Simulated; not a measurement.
# CsI: phonon calculation

System: CsI (2 atoms in the cell).
Method: DFT, r2SCAN, PAW with the program's default frozen-core files, scalar-relativistic; harmonic phonons by finite displacements, no spin polarisation.

The structure derives from a Materials Project entry. It belongs to a series of runs on one base structure; here: zone-centre phonons by PAW under 4 GPa.

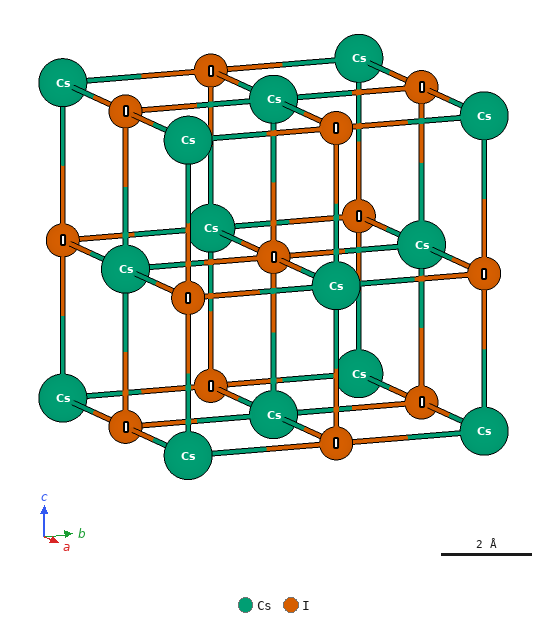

Figure 1. The input geometry (ball-and-stick view of the cell 4 times as large as that of the calculation, set on its symmetry axes, seen slightly off an axis). Near neighbours in the crystal (not all of them lie inside the picture): Cs has 6 I at 3.61 Å; I has 6 Cs at 3.61 Å.

**Input file**
```yaml
crystal:
  lattice:
    - [3.60779004264, 3.60779004264, 0.0]
    - [-3.60779004264, 3.60779004264, 0.0]
    - [0.0, 3.60779004264, 3.60779004264]
  atoms:
    - { symbol: Cs, position: [0.0, 0.0, 0.0] }
    - { symbol: I, position: [0.5, 0.5, 0.0] }
kpoints:
  mp_grid: { grid: [6, 6, 6] }
scf:
  occupations: { method: fixed }
hamiltonian:
  xc: r2scan
  pseudopotentials: { kind: paw }
phonons:
  supercell: [1, 1, 1]
```

Run on 1 thread of Arm Neoverse V2, 24 GiB of memory available, shared host.

Launched with:
```bash
dft run input.yaml --threads 1 --pin off --max-ram 3072MiB --backend cpu --events-out ev --progress --plain --runs-dir out
```

**Output**
```
Engine: dft, aarch64-unknown-linux-gnu
Pseudopotentials: kind: paw
Pseudopotential: Cs, paw, valence charge 9, recommended cutoff 500 eV (meta_gga), Cs.paw
Pseudopotential: I, paw, valence charge 17, recommended cutoff 500 eV (meta_gga), I.paw
Functional definition: r2SCAN
  parameter k0 = 0.174
  parameter k1 = 0.065
  parameter a1 = 4.9479
  exchange = r2scan_x(k0 = k0, k1 = k1, a1 = a1)
  correlation = r2scan_c
Crystal: 2 atoms, lattice volume = 93.919 Å³
Basis set: ecut = 500 eV, 2421 PW (Γ), exchange–correlation on 240×240×240 points (216 copies of the dense FFT grid, shifted against one another)
Bands: 17, of which v1, the nominal top of the filled ones, is band 13 counted from 1 (12 counted from 0)
Symmetry: 48 space group operations
k-points: 16 of 216
Non-local potential: Cs, projectors of the file, l = 0: 3, l = 1: 2, l = 2: 2, l = 3: 2
Non-local potential: I, projectors of the file, l = 0: 2, l = 1: 2, l = 2: 2, l = 3: 2
PAW form: soft (Blöchl's): semilocal exchange-correlation on the pseudo side does not see the compensation charge
PAW frozen core: Cs, regenerated for the run's functional (the file was generated under x = pbe(κ = 0.804, μ = 0.2195149727645171), c = pbe(β = 0.06672455060314922))
PAW frozen core: I, regenerated for the run's functional (the file was generated under x = pbe(κ = 0.804, μ = 0.2195149727645171), c = pbe(β = 0.06672455060314922))
PAW one-centre angular grid: Cs, 302 points (default); XC on 160 Gauss nodes
PAW one-centre angular grid: I, 590 points (default); XC on 160 Gauss nodes
Initial density: superposition of atomic densities (neutral atoms: chi_scale 0, normalization atom), corrected by the library's trained network
Initial wavefunctions: pseudopotential atomic-orbital guess
Functional: x = r2scan, c = r2scan; τ floored in thin density (d = 2e-4 eV/Å³)
SCF iter   1: F=—  HF=-13217.242364 eV  |F-HF|=—  |Δ(HF+E_count)|=         —  Δρ=2.48e-3  dr2=5.77e-3  dr2_τ=9.80e-4  ethr=1.77e-3  ⟨swp⟩=5.6  Hψ=1284  notcnv=0  defer=28
preconditioner: auto → none  [insulator: Δε(μ)=4.507 eV  Ē_g=11.720 eV  n_scr=14 (ndim 8)  ℏωp=14.3 eV  f_vac=0.101  ε∞_Penn≈2.5]
SCF iter   2: F=—  HF=-13217.260530 eV  |F-HF|=—  |Δ(HF+E_count)|=   1.82e-2  Δρ=1.07e-3  dr2=7.36e-4  dr2_τ=7.50e-5  ethr=2.22e-5  ⟨swp⟩=3.6  Hψ=617  notcnv=0  defer=30
SCF iter   3: F=—  HF=-13217.260747 eV  |F-HF|=—  |Δ(HF+E_count)|=   2.18e-4  Δρ=2.89e-4  dr2=8.70e-5  dr2_τ=3.43e-6  ethr=2.83e-6  ⟨swp⟩=2.0  Hψ=514  notcnv=0  defer=30
SCF iter   4: F=—  HF=-13217.260747 eV  |F-HF|=—  |Δ(HF+E_count)|=   8.39e-7  Δρ=1.28e-4  dr2=8.78e-6  dr2_τ=1.07e-6  ethr=3.34e-7  ⟨swp⟩=2.0  Hψ=506  notcnv=0  defer=30
SCF iter   5: F=—  HF=-13217.260757 eV  |F-HF|=—  |Δ(HF+E_count)|=   1.09e-5  Δρ=3.32e-5  dr2=8.00e-7  dr2_τ=6.10e-8  ethr=3.38e-8  ⟨swp⟩=2.0  Hψ=385  notcnv=0  defer=30
SCF iter   6: F=—  HF=-13217.260758 eV  |F-HF|=—  |Δ(HF+E_count)|=   8.26e-7  Δρ=6.46e-6  dr2=3.80e-8  dr2_τ=1.03e-9  ethr=3.08e-9  ⟨swp⟩=2.3  Hψ=474  notcnv=0  defer=25
SCF iter   7: F=—  HF=-13217.260758 eV  |F-HF|=—  |Δ(HF+E_count)|=   9.79e-9  Δρ=4.02e-7  dr2=1.63e-10  dr2_τ=1.15e-11  ethr=1.46e-10  ⟨swp⟩=2.0  Hψ=480  notcnv=0  defer=25
SCF iter   8: F=-13217.260758 eV  HF=-13217.260758 eV  |F-HF|=1.82e-12  |Δ(HF+E_count)|=  2.09e-10  Δρ=6.51e-8  dr2=4.03e-12  dr2_τ=2.79e-13  ethr=1.00e-12  ⟨swp⟩=7.8  Hψ=1534  notcnv=0
SCF 1 converged in 8 iterations: F = -13217.260758 eV  dr2 = 4.03e-12
  greatest PAW one-centre occupation: 0.999 electrons in one spin orbital (limit 2), on the I atom at site 1 (counted from 0), in its partial waves of l = 2
Initial density: handed on by an earlier stage of this run
Initial wavefunctions: those handed on with the density
iter 1 solved again at ethr=1.00e-12 eV; its pass at ethr=3.10e-3 eV (dr2=4.39e-12 eV) is discarded
SCF iter   1: F=—  HF=-13217.260758 eV  |F-HF|=—  |Δ(HF+E_count)|=         —  Δρ=6.52e-8  dr2=4.04e-12  dr2_τ=2.80e-13  ethr=1.00e-12  ⟨swp⟩=1.0  Hψ=1184  notcnv=0
preconditioner: auto → none  [insulator: Δε(μ)=4.463 eV  Ē_g=11.699 eV  n_scr=14 (ndim 8)  ℏωp=14.3 eV  f_vac=0.100  ε∞_Penn≈2.5]
SCF iter   2: F=-13217.260758 eV  HF=-13217.260758 eV  |F-HF|=1.82e-12  |Δ(HF+E_count)|=  3.64e-12  Δρ=2.55e-8  dr2=3.55e-13  dr2_τ=3.67e-14  ethr=1.00e-12  ⟨swp⟩=4.1  Hψ=868  notcnv=0
SCF 2 converged in 2 iterations: F = -13217.260758 eV  dr2 = 3.55e-13
Symmetry: 8 space group operations
k-points: 30 of 216 (time reversal used)
iter 1 solved again at ethr=1.09e-8 eV; its pass at ethr=3.10e-3 eV (dr2=2.83e-6 eV) is discarded
SCF iter   1: F=—  HF=-13217.260750 eV  |F-HF|=—  |Δ(HF+E_count)|=         —  Δρ=1.90e-5  dr2=6.25e-7  dr2_τ=1.11e-8  ethr=1.09e-8  ⟨swp⟩=3.7  Hψ=2720  notcnv=0  defer=53
SCF iter   2: F=—  HF=-13217.260751 eV  |F-HF|=—  |Δ(HF+E_count)|=   4.75e-7  Δρ=8.13e-6  dr2=3.48e-8  dr2_τ=4.24e-9  ethr=2.41e-9  ⟨swp⟩=2.0  Hψ=897  notcnv=0  defer=53
SCF iter   3: F=—  HF=-13217.260751 eV  |F-HF|=—  |Δ(HF+E_count)|=   2.02e-8  Δρ=3.33e-6  dr2=5.72e-9  dr2_τ=4.09e-10  ethr=1.34e-10  ⟨swp⟩=2.3  Hψ=888  notcnv=0  defer=53
SCF iter   4: F=—  HF=-13217.260751 eV  |F-HF|=—  |Δ(HF+E_count)|=   9.36e-9  Δρ=1.48e-6  dr2=1.49e-9  dr2_τ=5.92e-11  ethr=2.20e-11  ⟨swp⟩=2.0  Hψ=612  notcnv=0  defer=53
SCF iter   5: F=—  HF=-13217.260751 eV  |F-HF|=—  |Δ(HF+E_count)|=   1.83e-9  Δρ=3.37e-7  dr2=8.96e-11  dr2_τ=3.13e-12  ethr=5.72e-12  ⟨swp⟩=2.0  Hψ=686  notcnv=0  defer=53
SCF iter   6: F=-13217.260751 eV  HF=-13217.260751 eV  |F-HF|=1.46e-11  |Δ(HF+E_count)|=  1.42e-10  Δρ=5.46e-8  dr2=3.52e-12  dr2_τ=6.21e-14  ethr=1.00e-12  ⟨swp⟩=5.0  Hψ=2401  notcnv=0
SCF 3 converged in 6 iterations: F = -13217.260751 eV  dr2 = 3.52e-12
iter 1 solved again at ethr=2.38e-8 eV; its pass at ethr=3.10e-3 eV (dr2=6.20e-6 eV) is discarded
SCF iter   1: F=—  HF=-13217.260749 eV  |F-HF|=—  |Δ(HF+E_count)|=         —  Δρ=1.90e-5  dr2=6.17e-7  dr2_τ=1.11e-8  ethr=2.38e-8  ⟨swp⟩=3.0  Hψ=3034  notcnv=0  defer=50
SCF iter   2: F=—  HF=-13217.260751 eV  |F-HF|=—  |Δ(HF+E_count)|=   1.53e-6  Δρ=8.09e-6  dr2=3.32e-8  dr2_τ=4.19e-9  ethr=2.37e-9  ⟨swp⟩=2.0  Hψ=900  notcnv=0  defer=39
SCF iter   3: F=—  HF=-13217.260751 eV  |F-HF|=—  |Δ(HF+E_count)|=   2.11e-8  Δρ=3.29e-6  dr2=5.56e-9  dr2_τ=3.98e-10  ethr=1.28e-10  ⟨swp⟩=2.4  Hψ=888  notcnv=0  defer=39
SCF iter   4: F=—  HF=-13217.260751 eV  |F-HF|=—  |Δ(HF+E_count)|=   1.07e-8  Δρ=4.16e-7  dr2=1.21e-10  dr2_τ=8.93e-12  ethr=2.14e-11  ⟨swp⟩=2.0  Hψ=720  notcnv=0  defer=39
SCF iter   5: F=-13217.260751 eV  HF=-13217.260751 eV  |F-HF|=1.09e-11  |Δ(HF+E_count)|=  4.18e-10  Δρ=8.26e-8  dr2=4.30e-12  dr2_τ=1.65e-13  ethr=1.00e-12  ⟨swp⟩=4.9  Hψ=2482  notcnv=0
SCF 4 converged in 5 iterations: F = -13217.260751 eV  dr2 = 4.30e-12
SCF converged after 2 iterations
Free energy (F): -13217.260758 eV
Harris-Foulkes:  -13217.260758 eV  (|F-HF|=1.82e-12)
Internal energy: -13217.260758 eV  (E = F + TS)
E sigma→0 (E₀):  -13217.260758 eV
Fermi energy:    3.366887 eV
--- Per-component energies (eV) ---
  E_band       = -451.536274
  E_kinetic    = 334.389723
  E_local      = -2483.585147  (includes V_loc(G=0)·N_el)
  E_nonlocal   = -60.565971
  E_hartree    = 1236.013456
  E_xc         = -285.391260
  E_vxc        = -279.865832  (∫ρ·V_xc dr)
  E_paw        = -9932.820019  (= ΣΔE_a)
  E_vpaw       = -448.708257  (= ΣTr[D̂ρ^β])
  E_aug_tail   = -0.000035  (compensation charges beyond the density's cutoff)
  E_vtau       = 14.772323  (kinetic-family band-sum trace: ∫τ·v_τ [+ j·A + Jᵃ·Aᵃ] dr)
  E_ewald      = -2025.424439
  E_core_change = 0.122932  (= ΣΔE_core)
  E_smearing   = -0.000000  (= −TS)
  E_closure    = 0.000000  (closes the sum)
  Σ components = -13217.260758   (vs F -13217.260758, Δ=0.00e0)
--- Forces (eV/Å), atoms counted from 1 ---
  atom   1  Cs    -0.00000000     0.00000000     0.00000000
  atom   2  I     -0.00000000    -0.00000000     0.00000000
  max |Σ_I F_I| component: 3.10e-29 eV/Å
--- Band table (eV; the first three rows and the last of 16) ---
  k-point 0: bands = ["-40.1404", "-40.1404", "-40.1358", "-40.1358", "-40.1358", "-16.7141", "-7.3625", "-3.1897", "-3.1897", "-3.1897", "3.3669", "3.3669", "3.3669", "8.4182", "9.4151", "9.4151", "9.4151"]
  k-point 1: bands = ["-40.1404", "-40.1404", "-40.1358", "-40.1358", "-40.1358", "-16.7040", "-7.3996", "-3.2308", "-3.2308", "-3.1031", "2.7830", "3.3286", "3.3286", "8.8253", "9.0666", "10.1603", "10.1603"]
  k-point 2: bands = ["-40.1404", "-40.1404", "-40.1358", "-40.1358", "-40.1358", "-16.6847", "-7.3846", "-3.3202", "-3.3139", "-3.3139", "2.7436", "3.3086", "3.3086", "8.0989", "10.0382", "11.0032", "12.0393"]
  k-point 15: bands = ["-40.1404", "-40.1404", "-40.1358", "-40.1358", "-40.1358", "-16.6769", "-7.4217", "-3.4111", "-3.3856", "-3.1033", "2.6084", "3.0421", "3.0941", "9.6141", "9.7380", "11.7767", "11.8230"]
--- Phonons: 2 displaced members + reference (amplitude 0.0025 Å, Σ member SCF iterations 11) ---
  symmetry images taken by strict's conditions (phonons.symmetry_images: auto; settled by no image being taken that strict refuses)
  ASR residual: 8.282e-4 → 0.000e0 eV/Å²; symmetrization residual: 7.303e-4 eV/Å²
  largest component of a force at the reference: 3.2e-29 eV/Å
  ASR residual per site (eV/Å²): 8.28e-4 9.36e-5
  Γ frequencies (cm⁻¹): 0.00 0.00 0.00 99.27 99.27 99.27
  density of states and harmonic sums: on the 15×15×17 q-mesh, interpolated from the force constants of a 1×1×1 supercell (no non-analytic term)
  largest difference from the sums on the solved wave vectors: F 7.13e-1 eV, S 9.71e-4 and C_V 2.58e-4 eV/K
  zero-point energy: 0.025448 eV/cell   skipped modes (ω ≤ 0): 3   left out of the sums: 1.31e-4 of the cell's modes: C_V's classical limit lies that fraction below 3 k_B per atom; for a crystal, a wire or a layer, F and S can be off by more, and a phonons.interpolated_qmesh denser along its periods is the remedy for the sampling
```

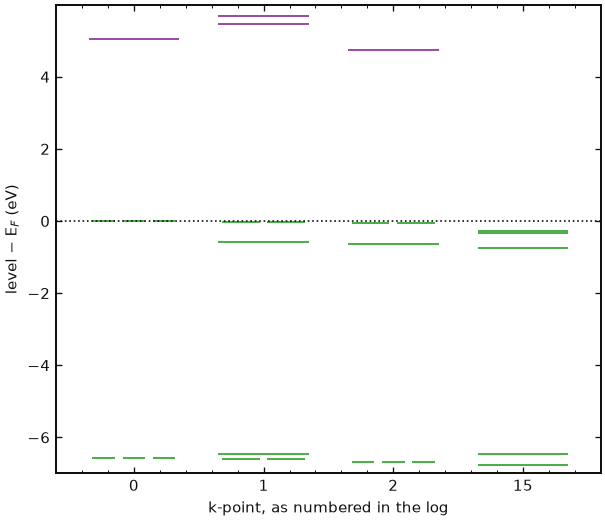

Figure 2. Kohn–Sham levels near the Fermi level (dotted) at the few k-points that the log prints; levels within 0.02 eV of each other stand side by side. Among these points the highest filled and lowest empty levels are 4.73 eV apart; the gap on the full mesh, 4.46 eV, has an edge at a point that isn't printed.

**Results in brief**

```json
{"quantity": "outcome", "value": "converged"}
{"quantity": "space group (tolerance 0.01 Å)", "value": "Fm-3m (225)"}
{"quantity": "electrons treated", "value": "26"}
{"quantity": "free energy", "value": "−13217.2608 eV"}
{"quantity": "Fermi energy", "value": "3.367 eV"}
{"quantity": "gap on the k-point mesh", "value": "4.46 eV"}
{"quantity": "largest force (length of the vector)", "value": "under 0.001 eV/Å"}
{"quantity": "wall time", "value": "32 s"}
{"quantity": "peak memory", "value": "1.2 GiB"}
```
